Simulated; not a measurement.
## Geometry relaxation of Ta4HCN4 (part 1 of 3)

Ta4HCN4 (slab, 10 atoms in the cell), computed with DFT r2SCAN, scalar-relativistic, plane waves, PAW, no spin polarisation.

The structure derives from an entry of the Crystallography Open Database. The input holds or restrains some coordinates. Forces given for the steps count only the free coordinates. It belongs to a series of runs on one base structure; here: CH put at a hollow N-N site.

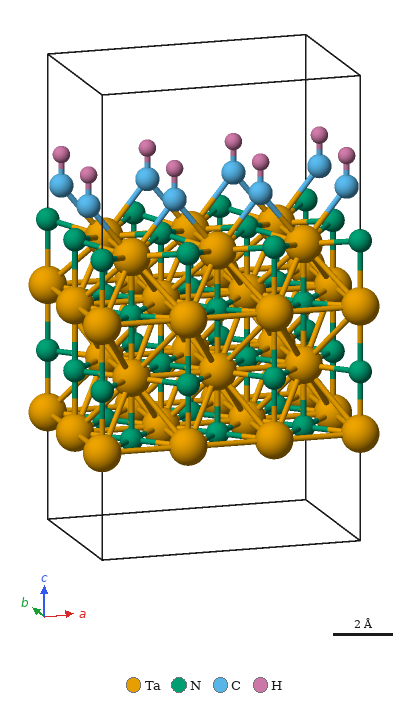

Figure 1. The structure as given in the input (ball-and-stick view of the 3 × 2 repeat of the cell, with the vacuum cut short, seen slightly off an axis). An atom can appear more than once, as a periodic image.

Input file
```yaml
crystal:
  lattice:
    - [3.1088180366, 0.0, 0.0]
    - [0.0, 3.1088180366, 0.0]
    - [0.0, 0.0, 26.6947989454]
  atoms:
    - { symbol: Ta, position: [0.0, 0.0, 0.3184140857] }
    - { symbol: "N", position: [0.5, 0.5, 0.3184140857] }
    - { symbol: Ta, position: [0.5, 0.5, 0.4007621985] }
    - { symbol: "N", position: [0.0, 0.0, 0.4007621985] }
    - { symbol: Ta, position: [0.0, 0.0, 0.4876399104] }
    - { symbol: "N", position: [0.5, 0.5, 0.4829871021] }
    - { symbol: Ta, position: [0.5, 0.5, 0.5610898746] }
    - { symbol: "N", position: [0.0, 0.0, 0.5746814173] }
    - { symbol: C, position: [1.0, 0.5, 0.6331197671] }
    - { symbol: H, position: [1.0, 0.5, 0.6743262958] }
basis:
  ecutwfc: 500
kpoints:
  mp_grid: { grid: [9, 9, 1] }
hamiltonian:
  xc: r2scan
scf:
  occupations: { method: gaussian, width: 0.1 }
output:
  forces: true
  eigenvalues: true
  write_density: true
  write_potential: true
  elf: true
  volumetric_format: npy
relax:
  adjacent_minimum: "off"
  f_tol: 0.03
  max_steps: 70
  constraints: [{ sites: [0, 1, 2, 3] }]
efield:
  axis: 3
  dipole_correction: true
  ramp_width: 0.04
```

Hardware: 2 threads of AMD EPYC (Zen 5), 32 GiB of memory available, shared host.

Run as:
```bash
dft run input.yaml --threads 2 --pin off --max-ram 5120MiB --backend cpu --events-out ev --progress --plain --runs-dir out
```

Output
```
Engine: dft, x86_64-unknown-linux-gnu
Pseudopotentials: kind: paw
Pseudopotential: Ta, paw, valence charge 13, recommended cutoff 500 eV (meta_gga), Ta.paw
Pseudopotential: N, paw, valence charge 5, recommended cutoff 500 eV (meta_gga), N.paw
Pseudopotential: C, paw, valence charge 4, recommended cutoff 500 eV (meta_gga), C.paw
Pseudopotential: H, paw, valence charge 1, recommended cutoff 500 eV (meta_gga), H.paw
Functional definition: r2SCAN
  parameter k0 = 0.174
  parameter k1 = 0.065
  parameter a1 = 4.9479
  exchange = r2scan_x(k0 = k0, k1 = k1, a1 = a1)
  correlation = r2scan_c
Crystal: 10 atoms, lattice volume = 257.999 Å³
Basis set: ecut = 500 eV, 6557 PW (Γ), exchange–correlation on 96×96×800 points (64 copies of the dense FFT grid, shifted against one another)
Bands: 49, of which v1, the nominal top of the filled ones, is band 39 counted from 1 (38 counted from 0)
Symmetry: 4 space group operations
Space group: Pmm2 (ITA 25), of the structure as read, at distance tolerance 6.4e-5 Å
k-points: 25 of 81
Non-local potential: Ta, projectors of the file, l = 0: 3, l = 1: 2, l = 2: 2, l = 3: 1
Non-local potential: N, projectors of the file, l = 0: 2, l = 1: 2, l = 2: 1
Non-local potential: C, projectors of the file, l = 0: 2, l = 1: 2, l = 2: 1
Non-local potential: H, projectors of the file, l = 0: 2, l = 1: 1
PAW form: soft (Blöchl's): semilocal exchange-correlation on the pseudo side does not see the compensation charge
PAW frozen core: Ta, regenerated for the run's functional (the file was generated under x = pbe(κ = 0.804, μ = 0.2195149727645171), c = pbe(β = 0.06672455060314922))
PAW frozen core: N, regenerated for the run's functional (the file was generated under x = pbe(κ = 0.804, μ = 0.2195149727645171), c = pbe(β = 0.06672455060314922))
PAW frozen core: C, regenerated for the run's functional (the file was generated under x = pbe(κ = 0.804, μ = 0.2195149727645171), c = pbe(β = 0.06672455060314922))
PAW one-centre angular grid: Ta, 590 points (default); XC on 160 Gauss nodes
PAW one-centre angular grid: N, 302 points (default); XC on 160 Gauss nodes
PAW one-centre angular grid: C, 302 points (default); XC on 239 of its mesh's 2573 points in the sphere
PAW one-centre angular grid: H, 302 points (default); XC on 160 Gauss nodes
Initial density: superposition of atomic densities (neutral atoms: chi_scale 0, normalization atom), corrected by the library's trained network
Initial wavefunctions: pseudopotential atomic-orbital guess
Functional: x = r2scan, c = r2scan; τ floored in thin density (d = 2e-4 eV/Å³)
SCF iter   1: F=—  HF=-41585.664899 eV  |F-HF|=—  |Δ(HF+E_count)|=         —  Δρ=1.71e-2  dr2=1.94e1  dr2_τ=5.82e-1  ethr=1.77e-3  p=0.054 e·Å  D=3.77e-2 V/Å  ΔV_dip=-1.01 eV  dr2_dipole=9.97e0  V_vac-E_F(+/−)=2.83/3.84 eV  ⟨swp⟩=9.5  Hψ=6433  notcnv=0
efield: sawtooth ramp at fractional position 0.9764 (placed from the atoms, in the widest stretch of the axis that holds none; the zero of the levels goes with the place), width 0.0400; the density the first Hamiltonian is built on has a dipole p = 0.054 e·Å; the dipole correction subtracts the counter field D = 3.77e-2 V/Å, which shifts the + side's vacuum level by -1.01 eV against the − side's; the planar-averaged density in the ramp window peaks in size at 1.2e-5 e/Å³
preconditioner: auto → LDOS  [metal: Δε(μ)=0.051 eV  Ē_g=9.704 eV  σ=0.100 eV  W_gap=0.28  n_scr=54 (ndim 8)  ℏωp=15.5 eV  f_vac=0.556  D(μ)=4.97/eV (n_scr^D=14)  β→1.0]
SCF iter   2: F=—  HF=-41585.515975 eV  |F-HF|=—  |Δ(HF+E_count)|=   1.49e-1  Δρ=5.54e-3  dr2=3.92e-1  dr2_τ=6.24e-2  ethr=1.77e-3  p=-0.021 e·Å  D=-1.46e-2 V/Å  ΔV_dip=0.39 eV  dr2_dipole=1.92e-2  V_vac-E_F(+/−)=3.62/3.23 eV  ⟨swp⟩=2.9  Hψ=1882  notcnv=0  defer=76
SCF iter   3: F=—  HF=-41585.526723 eV  |F-HF|=—  |Δ(HF+E_count)|=   1.07e-2  Δρ=2.30e-3  dr2=2.49e-2  dr2_τ=3.81e-3  ethr=5.09e-4  p=-0.017 e·Å  D=-1.18e-2 V/Å  ΔV_dip=0.31 eV  dr2_dipole=1.27e-3  V_vac-E_F(+/−)=3.80/3.48 eV  ⟨swp⟩=2.2  Hψ=1681  notcnv=0  defer=81
SCF iter   4: F=—  HF=-41585.528455 eV  |F-HF|=—  |Δ(HF+E_count)|=   1.73e-3  Δρ=6.66e-4  dr2=6.66e-3  dr2_τ=1.67e-4  ethr=3.23e-5  p=-0.019 e·Å  D=-1.34e-2 V/Å  ΔV_dip=0.36 eV  dr2_dipole=7.55e-4  V_vac-E_F(+/−)=3.82/3.47 eV  ⟨swp⟩=2.4  Hψ=1728  notcnv=0  defer=81
SCF iter   5: F=—  HF=-41585.528515 eV  |F-HF|=—  |Δ(HF+E_count)|=   5.91e-5  Δρ=3.36e-4  dr2=1.16e-3  dr2_τ=2.70e-5  ethr=8.64e-6  p=-0.018 e·Å  D=-1.23e-2 V/Å  ΔV_dip=0.33 eV  dr2_dipole=2.66e-4  V_vac-E_F(+/−)=3.85/3.52 eV  ⟨swp⟩=2.3  Hψ=1670  notcnv=0  defer=81
SCF iter   6: F=—  HF=-41585.528526 eV  |F-HF|=—  |Δ(HF+E_count)|=   1.16e-5  Δρ=1.03e-4  dr2=1.07e-4  dr2_τ=1.15e-6  ethr=1.50e-6  p=-0.017 e·Å  D=-1.19e-2 V/Å  ΔV_dip=0.32 eV  dr2_dipole=5.10e-5  V_vac-E_F(+/−)=3.86/3.54 eV  ⟨swp⟩=2.1  Hψ=1631  notcnv=0  defer=81
SCF iter   7: F=-41585.528534 eV  HF=-41585.528538 eV  |F-HF|=4.55e-6  |Δ(HF+E_count)|=   1.19e-5  Δρ=4.15e-5  dr2=8.91e-6  dr2_τ=8.10e-7  ethr=2.92e-8  p=-0.016 e·Å  D=-1.14e-2 V/Å  ΔV_dip=0.30 eV  dr2_dipole=4.12e-7  V_vac-E_F(+/−)=3.86/3.56 eV  ⟨swp⟩=26.1  Hψ=15091  notcnv=0
SCF 1 converged in 7 iterations: F = -41585.528534 eV  dr2 = 8.91e-6
  greatest PAW one-centre occupation: 0.998 electrons in one spin orbital (limit 2), on the Ta atom at site 4 (counted from 0), in its partial waves of l = 0
relax step   1: F+E_penalty+E_count = -41585.52853355 eV  Δ(F+E_penalty+E_count) = +0.000e0 eV  max|allowed force component| = 5.892e0 eV/Å  Δτ_max = 0.0000 Å  (7 SCF iters, dr2 threshold 2.25e-5 eV, accepted)
Initial density: handed on by an earlier stage of this run
Initial wavefunctions: those handed on with the density
iter 1 solved again at ethr=2.79e-3 eV; its pass at ethr=3.10e-3 eV (dr2=2.14e0 eV) is discarded
SCF iter   1: F=—  HF=-41586.346586 eV  |F-HF|=—  |Δ(HF+E_count)|=         —  Δρ=1.58e-2  dr2=2.15e0  dr2_τ=3.10e0  ethr=2.79e-3  p=-0.016 e·Å  D=-1.14e-2 V/Å  ΔV_dip=0.30 eV  dr2_dipole=8.18e-2  V_vac-E_F(+/−)=3.82/3.52 eV  ⟨swp⟩=1.1  Hψ=4957  notcnv=0  defer=51
efield: sawtooth ramp at fractional position 0.9764 (handed on by an earlier solve), width 0.0400; the density the first Hamiltonian is built on has a dipole p = -0.016 e·Å; the dipole correction subtracts the counter field D = -1.14e-2 V/Å, which shifts the + side's vacuum level by +0.30 eV against the − side's; the planar-averaged density in the ramp window peaks in size at 1.5e-6 e/Å³
preconditioner: auto → LDOS  [metal: Δε(μ)=0.028 eV  Ē_g=9.700 eV  σ=0.100 eV  W_gap=0.16  n_scr=54 (ndim 8)  ℏωp=15.5 eV  f_vac=0.555  D(μ)=5.97/eV (n_scr^D=28)  β→1.0]
SCF iter   2: F=—  HF=-41586.857143 eV  |F-HF|=—  |Δ(HF+E_count)|=   5.11e-1  Δρ=6.34e-3  dr2=1.24e-1  dr2_τ=4.85e-2  ethr=2.79e-3  p=-0.011 e·Å  D=-7.86e-3 V/Å  ΔV_dip=0.21 eV  dr2_dipole=3.59e-3  V_vac-E_F(+/−)=3.73/3.52 eV  ⟨swp⟩=2.5  Hψ=2029  notcnv=0  defer=52
SCF iter   3: F=—  HF=-41586.864341 eV  |F-HF|=—  |Δ(HF+E_count)|=   7.20e-3  Δρ=2.35e-3  dr2=5.95e-2  dr2_τ=2.09e-3  ethr=1.61e-4  p=-0.011 e·Å  D=-8.03e-3 V/Å  ΔV_dip=0.21 eV  dr2_dipole=7.10e-3  V_vac-E_F(+/−)=3.73/3.52 eV  ⟨swp⟩=2.8  Hψ=2296  notcnv=0  defer=70
SCF iter   4: F=—  HF=-41586.862801 eV  |F-HF|=—  |Δ(HF+E_count)|=   1.54e-3  Δρ=1.39e-3  dr2=2.84e-2  dr2_τ=8.24e-5  ethr=7.73e-5  p=-0.012 e·Å  D=-8.55e-3 V/Å  ΔV_dip=0.23 eV  dr2_dipole=6.40e-3  V_vac-E_F(+/−)=3.75/3.52 eV  ⟨swp⟩=2.1  Hψ=1531  notcnv=0  defer=70
SCF iter   5: F=—  HF=-41586.862107 eV  |F-HF|=—  |Δ(HF+E_count)|=   6.94e-4  Δρ=6.30e-4  dr2=6.43e-3  dr2_τ=2.14e-5  ethr=3.68e-5  p=-0.013 e·Å  D=-9.04e-3 V/Å  ΔV_dip=0.24 eV  dr2_dipole=1.86e-3  V_vac-E_F(+/−)=3.76/3.52 eV  ⟨swp⟩=1.4  Hψ=1161  notcnv=0  defer=70
SCF iter   6: F=—  HF=-41586.861900 eV  |F-HF|=—  |Δ(HF+E_count)|=   2.07e-4  Δρ=1.07e-4  dr2=2.33e-4  dr2_τ=3.66e-6  ethr=8.36e-6  p=-0.014 e·Å  D=-9.53e-3 V/Å  ΔV_dip=0.25 eV  dr2_dipole=1.21e-4  V_vac-E_F(+/−)=3.77/3.51 eV  ⟨swp⟩=2.0  Hψ=1420  notcnv=0  defer=71
SCF iter   7: F=-41586.861917 eV  HF=-41586.861928 eV  |F-HF|=1.16e-5  |Δ(HF+E_count)|=   2.81e-5  Δρ=5.84e-5  dr2=1.54e-5  dr2_τ=6.68e-7  ethr=1.30e-7  p=-0.014 e·Å  D=-9.68e-3 V/Å  ΔV_dip=0.26 eV  dr2_dipole=1.45e-6  V_vac-E_F(+/−)=3.77/3.51 eV  ⟨swp⟩=28.3  Hψ=15413  notcnv=0
SCF 2 converged in 7 iterations: F = -41586.861917 eV  dr2 = 1.54e-5
[... from here on the iterations of each SCF are left out, up to the last one ...]
relax step   2: F+E_penalty+E_count = -41586.86191663 eV  Δ(F+E_penalty+E_count) = -1.333e0 eV  max|allowed force component| = 3.767e0 eV/Å  Δτ_max = 0.1967 Å  (7 SCF iters, dr2 threshold 1.00e-4 eV, accepted)
efield: sawtooth ramp at fractional position 0.9764 (handed on by an earlier solve), width 0.0400; the density the first Hamiltonian is built on has a dipole p = -0.014 e·Å; the dipole correction subtracts the counter field D = -9.68e-3 V/Å, which shifts the + side's vacuum level by +0.26 eV against the − side's; the planar-averaged density in the ramp window peaks in size at 3.1e-6 e/Å³
preconditioner: auto → LDOS  [metal: Δε(μ)=0.013 eV  Ē_g=9.723 eV  σ=0.100 eV  W_gap=0.07  n_scr=54 (ndim 8)  ℏωp=15.5 eV  f_vac=0.555  D(μ)=5.69/eV (n_scr^D=16)  β→1.0]
SCF 3 converged in 6 iterations: F = -41587.880801 eV  dr2 = 4.11e-5
  Residual-converged pass: ⟨swp⟩=1.0  Hψ=1325  notcnv=0  max |occ|·‖R‖ = 7.1e-9 eV (tolerance 1.0e-8 eV)  dr2=4.11e-5  dr2_τ=4.03e-6  dr2_onsite=3.09e-7  max |Δocc| = 4.5e-11
relax step   3: F+E_penalty+E_count = -41587.88080059 eV  Δ(F+E_penalty+E_count) = -1.019e0 eV  max|allowed force component| = 3.137e0 eV/Å  Δτ_max = 0.1948 Å  (6 SCF iters, dr2 threshold 1.00e-4 eV, accepted)
efield: sawtooth ramp at fractional position 0.9764 (handed on by an earlier solve), width 0.0400; the density the first Hamiltonian is built on has a dipole p = -0.044 e·Å; the dipole correction subtracts the counter field D = -3.08e-2 V/Å, which shifts the + side's vacuum level by +0.82 eV against the − side's; the planar-averaged density in the ramp window peaks in size at 1.8e-6 e/Å³
preconditioner: auto → LDOS  [metal: Δε(μ)=0.077 eV  Ē_g=9.654 eV  σ=0.100 eV  W_gap=0.37  n_scr=54 (ndim 8)  ℏωp=15.5 eV  f_vac=0.553  D(μ)=5.11/eV (n_scr^D=16)  β→1.0]
SCF 4 converged in 6 iterations: F = -41588.498753 eV  dr2 = 1.68e-5
relax step   4: F+E_penalty+E_count = -41588.49875252 eV  Δ(F+E_penalty+E_count) = -6.180e-1 eV  max|allowed force component| = 1.836e0 eV/Å  Δτ_max = 0.1991 Å  (6 SCF iters, dr2 threshold 1.00e-4 eV, accepted)
efield: sawtooth ramp at fractional position 0.9764 (handed on by an earlier solve), width 0.0400; the density the first Hamiltonian is built on has a dipole p = -0.061 e·Å; the dipole correction subtracts the counter field D = -4.26e-2 V/Å, which shifts the + side's vacuum level by +1.14 eV against the − side's; the planar-averaged density in the ramp window peaks in size at 4.3e-6 e/Å³
preconditioner: auto → LDOS  [metal: Δε(μ)=0.016 eV  Ē_g=9.488 eV  σ=0.100 eV  W_gap=0.09  n_scr=54 (ndim 8)  ℏωp=15.5 eV  f_vac=0.545  D(μ)=5.78/eV (n_scr^D=16)  β→1.0]
SCF 5 converged in 6 iterations: F = -41588.671108 eV  dr2 = 4.71e-5
relax step   5: F+E_penalty+E_count = -41588.67110800 eV  Δ(F+E_penalty+E_count) = -1.724e-1 eV  max|allowed force component| = 4.373e-1 eV/Å  Δτ_max = 0.2000 Å  (6 SCF iters, dr2 threshold 1.00e-4 eV, accepted)
efield: sawtooth ramp at fractional position 0.9764 (handed on by an earlier solve), width 0.0400; the density the first Hamiltonian is built on has a dipole p = -0.058 e·Å; the dipole correction subtracts the counter field D = -4.09e-2 V/Å, which shifts the + side's vacuum level by +1.09 eV against the − side's; the planar-averaged density in the ramp window peaks in size at 1.6e-6 e/Å³
preconditioner: auto → LDOS  [metal: Δε(μ)=0.060 eV  Ē_g=9.431 eV  σ=0.100 eV  W_gap=0.31  n_scr=54 (ndim 8)  ℏωp=15.5 eV  f_vac=0.541  D(μ)=5.88/eV (n_scr^D=20)  β→1.0]
SCF 6 converged in 6 iterations: F = -41588.684639 eV  dr2 = 1.07e-5
```

Timing: the r2SCAN relaxation behind this (10 atoms in its input) took 2.5 min on 2 threads of AMD EPYC 9R45 (Zen 5). The machine was shared with other jobs. The program was a development build.
